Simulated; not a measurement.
# Ga_Al in AlN (P6_3mc), charge +1, part 2 of 2

Wanted: the geometry of Ga_Al at charge +1 in AlN (P6_3mc), and the states that it brings. We take a cell of 72 host atoms with 1 Al taken out and 1 Ga put in.

Plane-wave PAW DFT, r2SCAN; relaxation and single points of a defect supercell at fixed charge in a uniform background.

So far: Set-up; Relaxing the atoms, r2SCAN.

## Step 3: Levels and charges at this geometry

Level of this step: plane-wave PAW DFT, r2SCAN; single point of a charged defect supercell on the structure relaxed with r2SCAN; PAW set soft_1.

Defect states can disperse in a cell of this size, so the energy is taken again at a 2×2×2 shifted mesh, on the relaxed structure. This run also reports how far each state near the gap is spread, and the spin density at the nuclei.

The sampling is now a 2×2×2 shifted mesh.

Contents of qp1_M1.point/input.yaml:

```yaml
crystal:
  checkpoint: "../qp1_M1.relax.run"
  host: checkpoint
total_charge: 1
basis:
  ecutwfc: 500
  xc_grid: 2
hamiltonian:
  xc: r2scan
  pseudopotentials: { kind: paw, paw: { folder: soft_1 } }
kpoints:
  mp_grid: { grid: [2, 2, 2], shift: [0.5, 0.5, 0.5] }
magnetization:
  spin_polarized: true
  initial_magnetization: 1
  spin_locking: { lock_magnetization: hard }
scf:
  occupations: { method: fermi_dirac, width: 0.01 }
  max_iter: 100
output:
  forces: true
  eigenvalues: true
  charged_corrections:
    epsilon: [4.49, 4.49, 4.72]
    static_epsilon: [8.15, 8.15, 9.65]
    defect_position: [0.444444, 0.555556, 0.499602]
  eigenstates: { localisation: true }
  populations: true
  efg: {}
checkpoint:
  read: "../qp1_M1.relax.run"
  write: "../qp1_M1.point.run"
  compress: false
  write_wavefunctions: false
  write_every: 100000
```

On the command line:

```bash
> dft run input.yaml --threads 4 --pin off --max-ram 7536MiB --backend cpu --events-out ev --progress --plain --runs-dir out
```

Numbers of over 12 decimals in the logs are rounded to 6 here.

Log:

```text
[...]
crystal.checkpoint: the structure is that of <dir>, a `relax` run, at its step 5: its result, under r2scan at a charge of 1 e; 72 atoms read, 0 with a starting moment; crystal.structure_sha256 for this input is
[...]
Crystal: 72 atoms, lattice volume = 748.907 Å³
Basis set: ecut = 500 eV, 18913 PW (Γ), exchange–correlation on 144×144×150 points (8 copies of the dense FFT grid, shifted against one another)
Bands: 221, of which v1, the nominal top of the filled ones, is band 149 counted from 1 (148 counted from 0)
Symmetry: 1 space group operations
[...]
k-points: 4 of 8 (time reversal used)
[...]
Stability of the state it starts from, as read at its close in the collinear treatment: not read, because the mixer in use, unlike msr1, does not test its closes by its own steps (another_mixer); its run was given moments
Starting moments: Σ|m| = 1 μB on 72 of 72 sites; this step starts from the density that it was given
[...]
SCF iter  10: F=-36680.203723 eV  HF=-36680.203723 eV  |F-HF|=5.54e-9  |Δ(HF+E_count)|=   1.43e-8  Δρ=7.27e-7 (↑7.27e-7 ↓7.20e-7)  dr2=1.04e-8  dr2_τ=1.19e-10  dr2_m=9.72e-11  M=1.000 μB ∫|m|=1.136 μB  ethr=2.08e-11  ⟨swp⟩=3.0  Hψ=4002  notcnv=0
SCF 1 converged in 10 iterations: F = -36680.203723 eV  dr2 = 1.04e-8
[...]
this state was not tested for a lower state beside it, because the mixer in use, unlike msr1, does not test its closes by its own steps (another_mixer; see scf.mixing.algorithm and scf.lower_state_search)
SCF converged after 10 iterations
Magnetization: 1.0000 μB (149.0000 up, 148.0000 down)
Absolute magnetization: 1.1380 μB (∫|ρ↑−ρ↓|, with the PAW one-centre terms)
[...]
Per-site moments (μB) at R_I (Å): [(0.000118074, 0.777116), (0.000128408, 0.776155), (0.018075, 0.776789), [... 69 left out ...]
Free energy (F): -36680.203723 eV
[...]
Internal energy: -36680.202062 eV  (E = F + TS)
E sigma→0 (E₀):  -36680.202893 eV
Entropy (-TS):   -0.001661 eV (-0.023 meV/atom)
Fermi energy:    6.800341 (↑ 9.619606, ↓ 6.794157) eV
[...]
--- Forces (eV/Å), atoms counted from 1 ---
  atom   1  Al     0.05272900    -0.00196808    -0.02523455
  atom   2  Al    -0.01863496     0.04636367    -0.01346873
  [... 8 atoms left out ...]
  atom  11  N      0.00541863    -0.02811533    -0.00591496
  [... 1 atom left out ...]
  atom  13  Al     0.08096242     0.03407462     0.02963003
  [... 20 atoms left out ...]
  atom  34  Ga     0.01330636     0.04549434     0.04373440
  atom  35  N      0.03607768    -0.07135484    -0.01068657
  atom  36  N     -0.05620436     0.01427411     0.00995220
  atom  37  Al     0.02565698     0.01266660     0.00150955
  [... 2 atoms left out ...]
  atom  40  N     -0.07282886    -0.01103302    -0.00021345
  atom  41  Al     0.03286428    -0.01290945     0.00616716
  [... 1 atom left out ...]
  atom  43  N      0.01697532    -0.04535972    -0.00908427
  [... 1 atom left out ...]
  atom  45  Al     0.01811679    -0.02238887    -0.03446338
  [... 27 atoms left out ...]
  max |Σ_I F_I| component: 8.40e-3 eV/Å
--- PAW observables at the nuclei: V_zz in 10²¹ V/m², potentials from the cell's mean, atoms counted from 1 ---
  [... 20 lines on atoms farther from the defect left out ...]
  atom  11  N  V_zz =    +1.836623   η = 0.4464   by run symmetry: allowed
            electrostatic potential = -516.453380 V   contact ρ = 1411.353368 e/Å³   contact ρ_s (e/Å³): all electrons +0.028480, valence +0.077214
  [... 2 lines on atoms farther from the defect left out ...]
  atom  13  Al V_zz =    +0.734445   η = 0.2128   by run symmetry: allowed
[...]
atom  34  Ga V_zz =    +2.649783   η = 0.0858   by run symmetry: allowed
[...]
atom  35  N  V_zz =    +1.899536   η = 0.4698   by run symmetry: allowed
[...]
atom  36  N  V_zz =    +0.364900   η = 0.0468   by run symmetry: allowed
[...]
atom  37  Al V_zz =    +0.707557   η = 0.1287   by run symmetry: allowed
[...]
atom  40  N  V_zz =    +2.887347   η = 0.0116   by run symmetry: allowed
[...]
atom  41  Al V_zz =    +0.748437   η = 0.1584   by run symmetry: allowed
[...]
atom  43  N  V_zz =    +1.875904   η = 0.4354   by run symmetry: allowed
[...]
atom  45  Al V_zz =    +0.655631   η = 0.0930   by run symmetry: allowed
[...]
F Makov-Payne    = n/a  (the rows are of the electrons' constant alone; dft place-levels tells what screens the charge)
[...]
--- Band table (eV; the first three rows and the last of 8) ---
[...]
[... further k-points left out ...]
--- Löwdin populations: 72 sites ---
  site symbol       q [e]    m [muB]
     0     Al      1.8549    -0.0036
     1     Al      1.8523    -0.0037
  [... 8 atoms left out ...]
    10      N      5.9880     0.0459
  [... 1 atom left out ...]
    12     Al      1.8519    -0.0052
  [... 20 atoms left out ...]
    33     Ga     12.1533    -0.0056
    34      N      5.9858     0.0501
    35      N      6.0500     0.0306
    36     Al      1.8517    -0.0053
  [... 2 atoms left out ...]
    39      N      5.9824     0.0714
    40     Al      1.8515    -0.0041
  [... 1 atom left out ...]
    42      N      5.9874     0.0478
  [... 1 atom left out ...]
    44     Al      1.8514    -0.0051
  [... 27 atoms left out ...]
  spilling = 0.007869 (of n_electrons = 297.000000)
```

Run time: 3.4 min. Hardware: 4 threads of Arm Neoverse V1, shared host; peak memory 4.7 GiB.

In the SCF lines HF is the Harris–Foulkes energy and dr2 the Hartree energy of the density residual, in eV; the loop may stop once dr2 is under the threshold and the program's other checks hold. Hψ counts applications of the Hamiltonian.

Under r2SCAN at a 2×2×2 shifted mesh the largest force component on this structure is 0.08 eV/Å.

States next to the filling edge at the first k-point, on the run's own zero (eigenstates.tsv). The participation number counts the atoms that a state is spread over, of 72; bands count from 0.

```csv
spin,band,energy (eV),occupation,participation,largest share on,share
down,142,6.361,1.00,44.0,N39,0.04
down,143,6.434,1.00,42.4,N35,0.05
down,144,6.444,1.00,43.1,N43,0.04
down,145,6.631,1.00,45.5,N35,0.04
down,146,6.673,1.00,38.1,N27,0.04
down,147,6.697,1.00,36.0,N4,0.05
down,148,6.830,0.03,40.5,N40,0.06
down,149,12.924,0.00,62.4,Ga34,0.04
down,150,12.982,0.00,69.5,Al41,0.02
down,151,13.071,0.00,66.1,Ga34,0.02
down,152,13.255,0.00,67.1,Al22,0.02
up,143,6.403,1.00,42.5,N35,0.05
up,144,6.412,1.00,43.3,N43,0.04
up,145,6.589,1.00,42.2,N59,0.04
up,146,6.604,1.00,42.4,N35,0.05
up,147,6.611,1.00,39.1,N40,0.04
up,148,6.738,1.00,45.5,N40,0.04
up,149,12.915,0.00,60.6,Ga34,0.05
up,150,12.977,0.00,69.5,Al41,0.02
up,151,13.050,0.00,66.1,N11,0.02
up,152,13.244,0.00,66.6,Al22,0.03
up,153,13.280,0.00,66.1,Al57,0.03
```

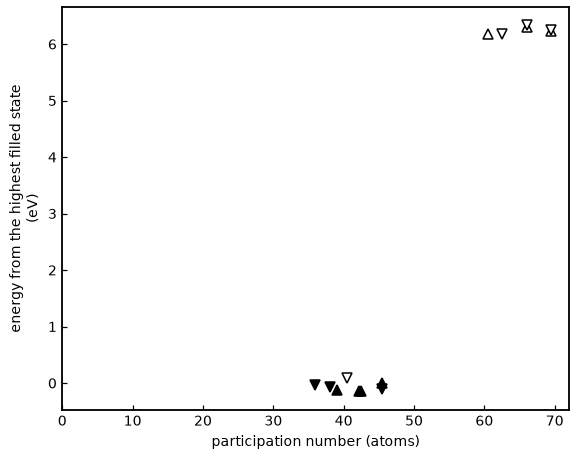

States next to the filling edge at the first k-point: energy against spread. Filled marks are occupied, open marks empty; triangles up and down are the spins.

Under r2SCAN at the first k-point of a 2×2×2 shifted mesh, the highest filled state is spin up, spread over 46 of 72 atoms, and the lowest empty one, 0.09 eV above it, is spin down, spread over 41 of 72 atoms.

Löwdin populations of the atoms near the centre, and their excess over far atoms of the same element, which can also hold differences between inequivalent host sites (the log counts sites from 0):

```csv
atom,distance from the centre (Å),electrons,excess
Ga34,0.01,12.153,-
N35,1.93,5.986,-0.067
N43,1.93,5.987,-0.065
N11,1.94,5.988,-0.065
N40,1.96,5.982,-0.071
N36,3.08,6.050,-0.003
Al37,3.08,1.852,-0.003
Al45,3.08,1.851,-0.003
```

The largest moments in the atoms' spheres: N40 0.05, N35 0.04, N43 0.03, N11 0.03, N39 0.03, N15 0.03 μB.

Isotropic hyperfine couplings from the contact spin densities (Fermi contact term with core polarisation, no dipolar part), the largest:

```csv
atom,isotope,distance from the centre (Å),contact spin density (e/Å³),A (MHz)
Ga34,69Ga,0.01,-0.338,-53.9
Al37,27Al,3.08,-0.0495,-8.6
Al13,27Al,3.08,-0.0491,-8.5
Al45,27Al,3.08,-0.0480,-8.3
Al33,27Al,3.08,-0.0446,-7.7
Al41,27Al,3.08,-0.0431,-7.4
Al9,27Al,3.09,-0.0422,-7.3
Al38,27Al,4.97,-0.0407,-7.0
Al10,27Al,3.12,-0.0401,-6.9
Al58,27Al,3.11,-0.0400,-6.9
```

From the caveats of place-levels on the r2SCAN run of this state at a 2×2×2 shifted mesh, each cut to its opening words:

- charge +1 (1 μB): it parts from the run at its places by a charge that spreads by about 4.2 Å along one vector (1.7 Å or more is wide), by its potential at epsilon [4.49, 4.49, [...]
- charge +1 (1 μB): a band-filling correction moves a carrier to the host's band edge, which changes its energy by -0.331 eV
- charge +1 (1 μB): flagged: stability check not made

## Step 4: What came out

| Property | Result |
| --- | --- |
| charge | +1 |
| total moment | 1.00 μB, locked in the input |
| energy gained in the first finished relaxation of this state as set up | 2.33 eV, from the randomly displaced start |
| largest displacement from the ideal sites | 0.06 Å |
| neighbours of Ga34 | N 1.93, N 1.93, N 1.93, N 1.96, N 3.07, Al 3.08, Al 3.08, Al 3.08, Al 3.08, Al 3.08, Al 3.09, Al 3.11, Al 3.11, Al 3.12 Å |
| move of Ga34 off its site | 0.00 Å |
| highest filled state at the first k-point | spin up, spread over 46 of 72 atoms |
| lowest empty state at the first k-point | 0.09 eV above it, spin down, spread over 41 of 72 atoms |
| largest moment in an atom's sphere | 0.05 μB on N40 |

In words: At charge +1 the cell relaxes by 2.33 eV from its start (a figure that depends in part on that start) in its first finished relaxation; after the last one (r2SCAN) atoms stand up to 0.06 Å from the ideal sites; at the first k-point the highest filled state is spread over 46 of 72 atoms and the lowest empty one lies 0.09 eV above it. place-levels (r2SCAN) holds charge +1 at 1 μB, and puts (+1/0) at -0.01 eV (with band filling) above the valence top, with a gap of 4.88 eV. The energy fell by 2.328 eV from the randomly displaced start; against the sites as typed, N40 ends farthest off, by 0.06 Å, once the mean shift is taken out. Against a neutral run at the same places, place-levels reads the difference in charge as wide (4.22 Å where it is widest against the cell, wide from 1.72 Å); the carrier so read can be that of either run. Under r2SCAN at a 2×2×2 shifted mesh, the place-levels run that reads this state adds a band-filling term of -0.33 eV, which it does where it finds carriers beyond a band edge of the host. Under r2SCAN the spin or a carrier reads as spread out; as far as it is, those hyperfine couplings shrink as the cell grows and aren't those of a centre alone. Keep in mind: r2SCAN makes the gap too small and tends to spread out bound carriers.

[Logs are printed without paths, hosts, clocks, repeated set-up lines and the standing remarks that a program may print on its own settings, such as how far it seeks lower states.]

[Hosts, paths, dates, database ids (printed as entryN), source tags and the programs' standing remarks are cut or masked in the printed files.]

[A defect's name tells the site on which it was built; relaxed atoms can leave that site.]

[For some hosts the program warned that the k-mesh of the response run may be too coarse for force constants and the static dielectric constant; such warnings are not shown here.]
